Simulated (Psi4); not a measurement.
# C2H3Br (vinyl bromide): M06-2X/aug-cc-pVDZ

What is the vertical electron affinity of C2H3Br (vinyl bromide) at M06-2X/aug-cc-pVDZ? 

The results are computed with Psi4 1.11.

**Measured values to compare with.**

From NIST CCCBDB, for the gas: dipole moment 1.42 D.

The runs below are set against these values where they give the same quantity.

**1. Starting point**

C2H3Br has 6 atoms, charge 0, and is taken as a singlet. As SMILES, `C=CBr`. The coordinates come from a PBE0-D4/def2-TZVP relaxation.

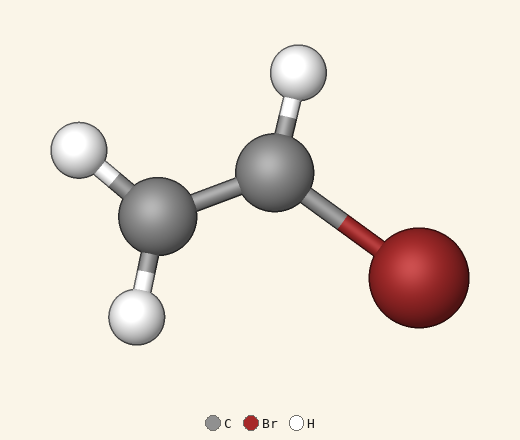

Viewed from a chosen angle; carbon grey, bromine red, hydrogen white.

**2. The energy at M06-2X/aug-cc-pVDZ**

job.dat

```
memory 1600 MB

molecule molecule1 {
  0 1
  C     -0.550460     0.207600    -0.473000
  C      0.418150     0.025740     0.403150
  Br     1.201850    -1.649360     0.746820
  H     -0.963860    -0.603240    -1.059290
  H     -0.955390     1.202650    -0.619610
  H      0.849720     0.816610     1.001930
  symmetry c1
}

set basis aug-cc-pVDZ
set puream true
set e_convergence 1e-09
set d_convergence 1e-08
set scf_type pk
set dft_radial_points 99
set dft_spherical_points 590

e_tot, wfn = energy("m06-2x", return_wfn=True)
oeprop(wfn, "DIPOLE", "LOWDIN_CHARGES", "WIBERG_LOWDIN_INDICES")
```

Run with:

```console
$ psi4 job.dat job.out -n 1
```

job.out:

```text
[...]
  Running in c1 symmetry.
[...]
  Nuclear repulsion =  145.186770947368899
[...]
  Multiplicity = 1
[...]
  Nalpha       = 25
  Nbeta        = 25
[...]
    Number of basis functions: 109
[...]
   @RKS iter   1: -2651.89527274181819   -1.68681e+00   6.85886e-03 DIIS/ADIIS
[...]
   @RKS iter  12: -2652.13288227468820   -1.36424e-12   1.92444e-09 DIIS
[...]
    Orbital Energies [Eh]
    ---------------------
    Doubly Occupied:
       1A   -485.406062     2A    -63.397951     3A    -57.219288
       4A    -57.217066     5A    -57.216948     6A    -10.613278
       7A    -10.566716     8A     -9.049934     9A     -6.873261
      10A     -6.863645    11A     -6.863304    12A     -2.901449
      13A     -2.897984    14A     -2.897679    15A     -2.889096
      16A     -2.889082    17A     -0.934700    18A     -0.834702
      19A     -0.664510    20A     -0.555755    21A     -0.510809
      22A     -0.429989    23A     -0.412632    24A     -0.350907
      25A     -0.316066
[...]
  @RKS Final Energy: -2652.13288227468820
   => Energetics <=
    Nuclear Repulsion Energy =            145.1867709473688990
    One-Electron Energy =               -3974.6609459618230176
    Two-Electron Energy =                1226.0846381489834584
    DFT Exchange-Correlation Energy =     -48.7433454092177030
    Empirical Dispersion Energy =           0.0000000000000000
    VV10 Nonlocal Energy =                  0.0000000000000000
    Total Energy =                      -2652.1328822746881997
[...]
 Multipole Moments:
 ------------------------------------------------------------------------------------
     Multipole            Electronic (a.u.)      Nuclear  (a.u.)        Total (a.u.)
 ------------------------------------------------------------------------------------
 L = 1.  Multiply by 2.5417464519 to convert [e a0] to [Debye]
 Dipole X            :          5.9581772           -6.2451275           -0.2869503
 Dipole Y            :         -8.0291414            8.5521462            0.5230048
 Dipole Z            :          3.7376452           -3.8850681           -0.1474230
 Magnitude           :                                                    0.6144982
[...]
```

It took 71 s on 1 thread of Intel Xeon at 2.70GHz, shared host; peak memory 0.77 GiB.

**3. The doublet anion, same level**

job.json

```json
{
 "schema_name": "qcschema_input",
 "schema_version": 1,
 "molecule": {
  "schema_name": "qcschema_molecule",
  "schema_version": 2,
  "symbols": ["C", "C", "Br", "H", "H", "H"],
  "geometry": [-1.04021864, 0.39230714, -0.89384046, 0.79018898, 0.04864155, 0.76184309, 2.27116734, -3.11683868, 1.41128526, -1.82143142, -1.13995839, -2.00176799, -1.80542544, 2.27267912, -1.1708932, 1.60573808, 1.54316925, 1.8933733],
  "molecular_charge": -1,
  "molecular_multiplicity": 2,
  "fix_symmetry": "c1",
  "fix_com": true,
  "fix_orientation": true
 },
 "driver": "energy",
 "model": {
  "method": "m06-2x",
  "basis": "aug-cc-pVDZ"
 },
 "keywords": {
  "reference": "uks",
  "puream": true,
  "e_convergence": 1e-09,
  "d_convergence": 1e-08,
  "scf_type": "pk",
  "dft_radial_points": 99,
  "dft_spherical_points": 590,
  "maxiter": 100
 }
}
```

Run with:

```console
$ psi4 --qcschema job.json -n 1 --memory 1600MB
```

stdout:

```text
[...]
  Running in c1 symmetry.
[...]
  Nuclear repulsion =  145.186771132796622
[...]
  Multiplicity = 2
[...]
  Nalpha       = 26
  Nbeta        = 25
[...]
    Number of basis functions: 109
[...]
   @UKS iter   1: -2651.58594195772639   -1.37748e+00   8.91375e-03 DIIS/ADIIS
[...]
   @UKS iter  19: -2652.08177903824981   -1.77351e-11   9.56050e-09 DIIS
[...]
   @S^2 Observed:                7.525906271E-01
[...]
    Orbital Energies [Eh]
    ---------------------
    Alpha Occupied:
       1A   -485.223775     2A    -63.215276     3A    -57.036318
       4A    -57.034620     5A    -57.034610     6A    -10.373527
       7A    -10.338331     8A     -8.866812     9A     -6.688872
      10A     -6.681259    11A     -6.681041    12A     -2.717236
      13A     -2.714342    14A     -2.714332    15A     -2.707268
      16A     -2.707265    17A     -0.733018    18A     -0.628446
      19A     -0.453913    20A     -0.344979    21A     -0.299087
      22A     -0.227073    23A     -0.222316    24A     -0.170723
      25A     -0.123484    26A      0.083023
    Alpha Virtual:
[...]
  @UKS Final Energy: -2652.08177903824981
   => Energetics <=
    Nuclear Repulsion Energy =            145.1867711327966219
    One-Electron Energy =               -3984.3062218623936133
    Two-Electron Energy =                1235.8849156070400568
    DFT Exchange-Correlation Energy =     -48.8472439156931344
    Empirical Dispersion Energy =           0.0000000000000000
    VV10 Nonlocal Energy =                  0.0000000000000000
    Total Energy =                      -2652.0817790382498060
[...]
 Multipole Moments:
 ------------------------------------------------------------------------------------
     Multipole            Electronic (a.u.)      Nuclear  (a.u.)        Total (a.u.)
 ------------------------------------------------------------------------------------
 L = 1.  Multiply by 2.5417464519 to convert [e a0] to [Debye]
 Dipole X            :        -75.9686366           75.9695602            0.0009235
 Dipole Y            :        104.7684973         -103.7677717            1.0007256
 Dipole Z            :        -47.0837010           47.3237120            0.2400110
 Magnitude           :                                                    1.0291054
[...]
```

The result, in JSON:

```text
{
 "driver": "energy",
 "model": {
  "method": "m06-2x",
  "basis": "aug-cc-pVDZ"
 },
 "success": true,
 "return_result": -2652.08177903825,
 "properties": {
  "calcinfo_nbasis": 109,
  "calcinfo_nmo": 109,
  "calcinfo_nalpha": 26,
  "calcinfo_nbeta": 25,
  "calcinfo_natom": 6,
  "nuclear_repulsion_energy": 145.18677113279662,
  "return_energy": -2652.08177903825,
  "scf_one_electron_energy": -3984.3062218623936,
  "scf_two_electron_energy": 1235.88491560704,
  "scf_xc_energy": -48.847243915693134,
  "scf_dipole_moment": [0.0009235355548611324, 1.0007256236461473, 0.24001096764448704],
  "scf_total_energy": -2652.08177903825,
  "scf_iterations": 19
 }
}
```

Run time: 2.5 min. Hardware: 1 thread of Intel Xeon at 2.70GHz, shared host; peak memory 0.77 GiB.

**4. Summary of results**

At M06-2X/aug-cc-pVDZ:

| quantity | value |
| --- | --- |
| singlet C2H3Br: total energy | -2652.13288 Eh |
| singlet C2H3Br: dipole moment | 1.56 D |
| singlet C2H3Br: HOMO energy | -8.60 eV |
| singlet C2H3Br: LUMO energy | -0.04 eV |
| singlet C2H3Br: HOMO–LUMO gap | 8.56 eV |
| doublet anion: total energy | -2652.08178 Eh |
| doublet anion: HOMO energy (highest over α and β) | 2.26 eV |
| doublet anion: LUMO energy (lowest over α and β) | 3.23 eV |
| doublet anion: ⟨S²⟩ | 0.753 |
| vertical electron affinity (to the doublet anion) | -1.391 eV |

The anion lies 1.39 eV (134 kJ/mol) above the neutral: the electron isn't bound at this level, and such a value depends on the basis. At M06-2X/aug-cc-pVDZ: Experiment gives 1.42 D for the dipole moment (NIST CCCBDB), so the computed value is 0.14 D (10 %) too high. The HOMO (doublet anion) lies at positive energy, 2.26 eV; only total energies tell whether the electron is bound.
